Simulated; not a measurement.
# CH₄F₂Si: one molecule under many settings

How do the results and run time of CH₄F₂Si respond when the settings are drawn wide?

The runs use an electronic-structure code, Gaussian basis; the settings change from run to run.

## 1. The relaxed structure

An earlier PBE0-D4 in a triple-zeta def2 set relaxation fixed the geometry.

8 atoms, charge 0, spin multiplicity 1.

Atoms are counted from 1 here; the program's logs count them from 0.

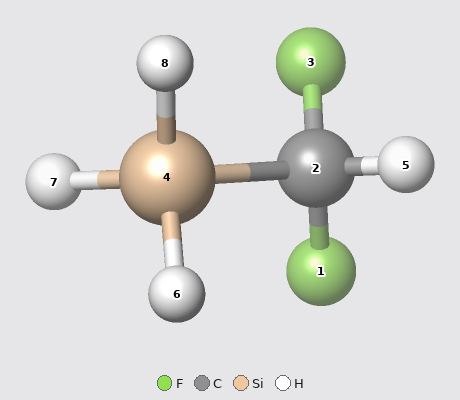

The geometry (fluorine green, carbon grey, silicon light orange, hydrogen white); atoms are numbered from 1 in the order of the file.

## 2. r2SCAN50/def2-TZVPD

Options: atoms shaken by 0.08 Å, a point charge of 0.50 e beside it, the search for lower states set to off.

The input, in.yaml:

```yaml
crystal:
  periodic: [false, false, false]
  atoms:
    - {symbol: F, position_ang: [0.962769, -0.768957, 1.458644]}
    - {symbol: C, position_ang: [1.048575, 0.014727, 0.358775]}
    - {symbol: F, position_ang: [1.766097, -0.617194, -0.575853]}
    - {symbol: Si, position_ang: [-0.762373, -0.030993, -0.233017]}
    - {symbol: H, position_ang: [1.266912, 1.048904, 0.636828]}
    - {symbol: H, position_ang: [-1.640244, 0.619521, 0.761842]}
    - {symbol: H, position_ang: [-1.195212, -1.355091, -0.564260]}
    - {symbol: H, position_ang: [-0.959289, 0.872872, -1.593736]}
basis:
  gaussian: {orbitals: def2-TZVPD, point_charges: [{charge: 0.50, position_ang: [6.614, 0.965, -0.501]}]}
hamiltonian: {xc: {name: r2SCAN50}}
scf: {lower_state_search: off}
```

On the command line:

```
dft run in.yaml --threads 2 --pin off --events-out ev --progress --plain --max-ram 4352MiB
```

Output:

```text
Functional definition: r2SCAN50
  name "r2SCAN50"
  cite "Bursch, Neugebauer, Ehlert & Grimme, J. Chem. Phys. 156, 134105 (2022) doi:10.1063/5.0086040"
  cite "Furness, Kaplan, Ning, Perdew & Sun, J. Phys. Chem. Lett. 11, 8208 (2020) doi:10.1021/acs.jpclett.0c02405"
  cite "Furness, Kaplan, Ning, Perdew & Sun, J. Phys. Chem. Lett. 11, 9248 (2020) doi:10.1021/acs.jpclett.0c03077"
  parent r2scan
  parameter a = 0.5
  parameter k0 = 0.174
  parameter k1 = 0.065
  parameter a1 = 4.9479
  exchange = (1 - a)*r2scan_x(k0 = k0, k1 = k1, a1 = a1) + a*exact_x
  correlation = r2scan_c
these checks for a lower state are left out or cut short: stability, starts, cluster_reference, orbital_swaps, neighbouring_geometries, increment
1184 factors; their error is unknown
mean field evaluation 1: about -14408.9958 eV, gradient 2.6e1 eV
mean field evaluation 2: about -14409.3476 eV, gradient 2.4e1 eV
mean field evaluation 4: about -14410.0341 eV, gradient 8.0e-1 eV
mean field evaluation 8: about -14410.0812 eV, gradient 3.7e-1 eV
mean field evaluation 16: about -14410.0813 eV, gradient 4.8e-6 eV
mean field -14410.08129562 eV, -529.5607201101 hartree, gradient 4.9e-6 eV, S^2 0.000000; 0 other end points of the search recorded, 0 dependent functions left out
reference -14410.08130604 eV, -529.5607204929 hartree; 21, 21 occupied and 175, 175 virtual orbitals, 1184 factors
Total energy: -14410.08130604 eV, -529.5607204929 hartree
Checks for a lower state left out: stability, starts, cluster_reference, orbital_swaps, neighbouring_geometries, increment
```

Wall time 2.6 s (2 threads of AMD EPYC 7B13, shared host).

## 3. SPW92/6-31++G**

Set apart from the defaults: the search for lower states set to full.

The input, in.yaml:

```yaml
crystal:
  periodic: [false, false, false]
  atoms:
    - {symbol: F, position_ang: [0.926306, -0.797962, 1.468108]}
    - {symbol: C, position_ang: [0.900209, -0.006806, 0.354828]}
    - {symbol: F, position_ang: [1.751442, -0.560651, -0.558773]}
    - {symbol: Si, position_ang: [-0.879799, 0.066828, -0.361182]}
    - {symbol: H, position_ang: [1.318265, 0.966595, 0.638986]}
    - {symbol: H, position_ang: [-1.765644, 0.662894, 0.668920]}
    - {symbol: H, position_ang: [-1.305227, -1.312363, -0.695308]}
    - {symbol: H, position_ang: [-0.853551, 0.924366, -1.571578]}
basis:
  gaussian: {orbitals: "6-31++G**"}
hamiltonian: {xc: {name: SPW92}}
scf: {lower_state_search: full}
output: {forces: true}
```

Same command.

Output:

```text
Functional definition: SPW92
  name "SPW92"
  cite "Dirac, Proc. Camb. Phil. Soc. 26, 376 (1930) doi:10.1017/S0305004100016108"
  cite "Slater, Phys. Rev. 81, 385 (1951) doi:10.1103/PhysRev.81.385"
  cite "Perdew & Wang, Phys. Rev. B 45, 13244 (1992) doi:10.1103/PhysRevB.45.13244"
  exchange = slater_x
  correlation = pw_c
983 factors; their error is unknown
mean field evaluation 1: about -14333.4064 eV, gradient 3.5e1 eV
mean field evaluation 2: about -14331.8668 eV, gradient 4.6e1 eV
mean field evaluation 4: about -14336.2679 eV, gradient 2.3e0 eV
mean field evaluation 8: about -14336.2767 eV, gradient 2.3e-2 eV
mean field evaluation 16: about -14333.3555 eV, gradient 3.5e1 eV
mean field -14336.23083489 eV, -526.8467657358 hartree, gradient 3.7e-5 eV, S^2 0.000000; 0 other end points of the search recorded, 0 dependent functions left out
the calculation of the forces begins
reference -14336.23090875 eV, -526.8467684503 hartree; 21, 21 occupied and 83, 83 virtual orbitals, 983 factors
Total energy: -14336.23090875 eV, -526.8467684503 hartree
Atom 0 at     0.926306    -0.797962     1.468108 Å, force    -0.021351    -0.138527     0.178700 eV/Å
Atom 1 at     0.900209    -0.006806     0.354828 Å, force    -0.311977    -0.159076    -0.145681 eV/Å
Atom 2 at     1.751442    -0.560651    -0.558773 Å, force     0.119131    -0.098123    -0.166492 eV/Å
Atom 3 at    -0.879799     0.066828    -0.361182 Å, force     0.209642    -0.023995     0.082525 eV/Å
Atom 4 at     1.318265     0.966595     0.638986 Å, force     0.182751     0.413258     0.122760 eV/Å
Atom 5 at    -1.765644     0.662894     0.668920 Å, force    -0.139006     0.101443     0.176547 eV/Å
Atom 6 at    -1.305227    -1.312363    -0.695308 Å, force    -0.052907    -0.240256    -0.049613 eV/Å
Atom 7 at    -0.853551     0.924366    -1.571578 Å, force     0.013718     0.145276    -0.198746 eV/Å
Dipole moment:    -0.247543     0.322685    -0.062989 e Å
```

It took 0.9 s on 2 threads of AMD EPYC 7B13, shared host.

Largest force 0.468 eV/Å, dipole 1.98 D.

## 4. B97/def2-SVPD

Options: a grid of angular degree 23.

in.yaml: that of step 3 with these lines changed.

```diff
@@ -12,5 +12,3 @@
 basis:
-  gaussian: {orbitals: "6-31++G**"}
-hamiltonian: {xc: {name: SPW92}}
-scf: {lower_state_search: full}
-output: {forces: true}
+  gaussian: {orbitals: def2-SVPD, final_grid: {core_spheres: 8, valence_spheres: 7, degree: 23}}
+hamiltonian: {xc: {name: B97}}
```

Same command.

Output:

```text
Functional definition: B97
  name "B97"
  cite "Becke, J. Chem. Phys. 107, 8554 (1997) doi:10.1063/1.475007"
  parameter cx = 0.1943
  parameter cx0 = 0.8094
  parameter cx1 = 0.5073
  parameter cx2 = 0.7481
  parameter css0 = 0.1737
  parameter css1 = 2.3487
  parameter css2 = -2.4868
  parameter cos0 = 0.9454
  parameter cos1 = 0.7471
  parameter cos2 = -4.5961
  exchange = spin_sum(e_x_unif_s*poly(b97_u_x, cx0, cx1, cx2)) + cx*exact_x
  correlation = spin_sum(e_c_pw_same_spin*poly(b97_u_same, css0, css1, css2))
      + integral(e_c_pw_opposite_spin*poly(b97_u_opposite, cos0, cos1, cos2))
1032 factors; their error is unknown
mean field evaluation 1: about -14401.4633 eV, gradient 2.9e1 eV
mean field evaluation 2: about -14400.7040 eV, gradient 3.8e1 eV
mean field evaluation 4: about -14402.8060 eV, gradient 1.4e0 eV
mean field evaluation 8: about -14402.8706 eV, gradient 1.5e-1 eV
mean field evaluation 16: about -14402.8707 eV, gradient 2.8e-5 eV
mean field -14402.87068750 eV, -529.2957351493 hartree, gradient 2.8e-5 eV, S^2 0.000000; 0 other end points of the search recorded, 0 dependent functions left out
reference -14402.87070779 eV, -529.2957358950 hartree; 21, 21 occupied and 101, 101 virtual orbitals, 1032 factors
Total energy: -14402.87070779 eV, -529.2957358950 hartree
```

Wall time 1.1 s (2 threads of AMD EPYC 7B13, shared host).

## 5. BCCD(T)/6-31G

in.yaml: that of step 4 with these lines changed.

```diff
@@ -12,3 +12,4 @@
 basis:
-  gaussian: {orbitals: def2-SVPD, final_grid: {core_spheres: 8, valence_spheres: 7, degree: 23}}
-hamiltonian: {xc: {name: B97}}
+  gaussian: {orbitals: 6-31G}
+hamiltonian: {xc: {name: HF}}
+correlation: {method: bccd_t}
```

Launched as before.

Output:

```text
Functional definition: HF
  name "HF"
  cite "Fock, Z. Phys. 61, 126 (1930) doi:10.1007/BF01340294"
  parent pbe
  exchange = exact_x
  correlation = 0
545 factors; integrals over basis functions are off by at most 1.9e-4 eV
mean field evaluation 1: about -14361.2184 eV, gradient 2.8e1 eV
mean field evaluation 2: about -14361.2261 eV, gradient 2.8e1 eV
mean field evaluation 4: about -14363.2540 eV, gradient 2.3e0 eV
mean field evaluation 8: about -14363.2775 eV, gradient 1.0e-4 eV
mean field evaluation 16: about -14363.2440 eV, gradient 2.3e0 eV
mean field -14363.27748269 eV, -527.8407117097 hartree, gradient 1.2e-6 eV, S^2 0.000000; 0 other end points of the search recorded, 0 dependent functions left out
8 core orbitals not correlated: weight in the atoms' cores, before any rotation towards them, 1.000 or more for the frozen orbitals, at most 0.000 for the correlated occupied ones
reference -14363.27748269 eV, -527.8407117097 hartree; 13, 13 occupied and 27, 27 virtual orbitals, 545 factors
second order -10.48520938 eV of doubles, -0.00000000 eV of singles
cycle   1  -10.72375417 eV  change   -2.4e-1 eV  update   9.0e-2
cycle   2  -11.08586730 eV  change   -3.6e-1 eV  update   3.1e-2
cycle   3  -11.19536699 eV  change   -1.1e-1 eV  update   1.5e-2
cycle   4  -11.18991418 eV  change    5.5e-3 eV  update   2.8e-3
cycle   5  -11.18939067 eV  change    5.2e-4 eV  update   9.4e-4
cycle   6  -11.18926885 eV  change    1.2e-4 eV  update   3.0e-4
cycle   7  -11.18905830 eV  change    2.1e-4 eV  update   1.0e-4
cycle   8  -11.18899094 eV  change    6.7e-5 eV  update   2.9e-5
cycle   9  -11.18900134 eV  change   -1.0e-5 eV  update   1.0e-5
perturbative correction -0.23832437 eV, -0.0087582590 hartree
Total energy: -14374.70480840 eV, -528.2606581837 hartree
```

Wall time 0.7 s (2 threads of AMD EPYC 7B13, shared host).

## 6. B97/cc-pVTZ

Options: multiplicity 3, restricted open-shell orbitals, atoms shaken by 0.08 Å, finite nuclei, relativity set to none.

The input, in.yaml:

```yaml
crystal:
  periodic: [false, false, false]
  atoms:
    - {symbol: F, position_ang: [0.863493, -0.829528, 1.463857]}
    - {symbol: C, position_ang: [0.821574, -0.017002, 0.354310]}
    - {symbol: F, position_ang: [1.730829, -0.568183, -0.575889]}
    - {symbol: Si, position_ang: [-0.855010, 0.074624, -0.356600]}
    - {symbol: H, position_ang: [1.332074, 0.937957, 0.620701]}
    - {symbol: H, position_ang: [-1.764323, 0.641714, 0.626375]}
    - {symbol: H, position_ang: [-1.171431, -1.301775, -0.747047]}
    - {symbol: H, position_ang: [-0.777517, 0.836606, -1.609561]}
basis:
  gaussian: {orbitals: cc-pVTZ, nuclear_model: gaussian}
magnetization: {spin_polarized: false, initial_magnetization: 2}
hamiltonian: {xc: {name: B97}, pseudopotentials: {relativity: none}}
```

The command is unchanged.

Output:

```text
Functional definition: B97
  name "B97"
  cite "Becke, J. Chem. Phys. 107, 8554 (1997) doi:10.1063/1.475007"
  parameter cx = 0.1943
  parameter cx0 = 0.8094
  parameter cx1 = 0.5073
  parameter cx2 = 0.7481
  parameter css0 = 0.1737
  parameter css1 = 2.3487
  parameter css2 = -2.4868
  parameter cos0 = 0.9454
  parameter cos1 = 0.7471
  parameter cos2 = -4.5961
  exchange = spin_sum(e_x_unif_s*poly(b97_u_x, cx0, cx1, cx2)) + cx*exact_x
  correlation = spin_sum(e_c_pw_same_spin*poly(b97_u_same, css0, css1, css2))
      + integral(e_c_pw_opposite_spin*poly(b97_u_opposite, cos0, cos1, cos2))
980 factors; their error is unknown
mean field evaluation 1: about -14403.6112 eV, gradient 2.4e1 eV
mean field evaluation 2: about -14401.4470 eV, gradient 3.7e1 eV
mean field evaluation 4: about -14404.7444 eV, gradient 3.9e0 eV
mean field evaluation 8: about -14404.8173 eV, gradient 3.5e-1 eV
mean field evaluation 16: about -14404.8314 eV, gradient 2.0e-3 eV
mean field evaluation 32: about -14404.8314 eV, gradient 1.4e-4 eV
mean field evaluation 64: about -14404.7420 eV, gradient 1.6e0 eV
mean field -14404.83144567 eV, -529.3677916830 hartree, gradient 3.9e-6 eV, S^2 2.000000; 8 other end points of the search recorded, 0 dependent functions left out
reference -14404.83147338 eV, -529.3677927011 hartree; 22, 20 occupied and 158, 160 virtual orbitals, 980 factors
Total energy: -14404.83147338 eV, -529.3677927011 hartree
```

It took 31 s on 2 threads of AMD EPYC 7B13, shared host; peak memory 0.72 GiB.

(Part 1 of 2 ends here.)
